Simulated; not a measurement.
# Which axis? Three views of MnCoO₃

MnCoO₃ (space group R3̄, No. 148); a = 4.847 Å and c = 13.737 Å. The picture shows the structure after relaxing cell and atoms with PBEsol.

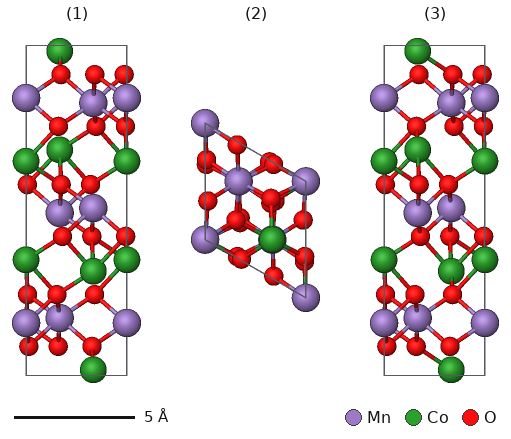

## Questions

1. Which panel looks down c?

## Answers

1. Panel (2). Down c the outline of a hexagonal cell is a rhombus with angles of 60° and 120°, 4.85 Å on a side. The other two show rectangles of 4.20 by 13.74 Å, since a and b make an angle of 120° and so one of them is seen foreshortened.

Atoms that lie behind one another merge in such a view: the 42 balls drawn show at 34 places down a, 34 places down b and 24 places down c.

The run says nothing on whether this crystal structure is the stable one.

Cost of the run (cell relaxation, PBEsol, spin-polarised, MnCoO3, 10 atoms, k-mesh 6×6×6, cutoff 1306.1 eV): 2.9 min of wall time on 8 threads of Arm Neoverse V2, shared host.
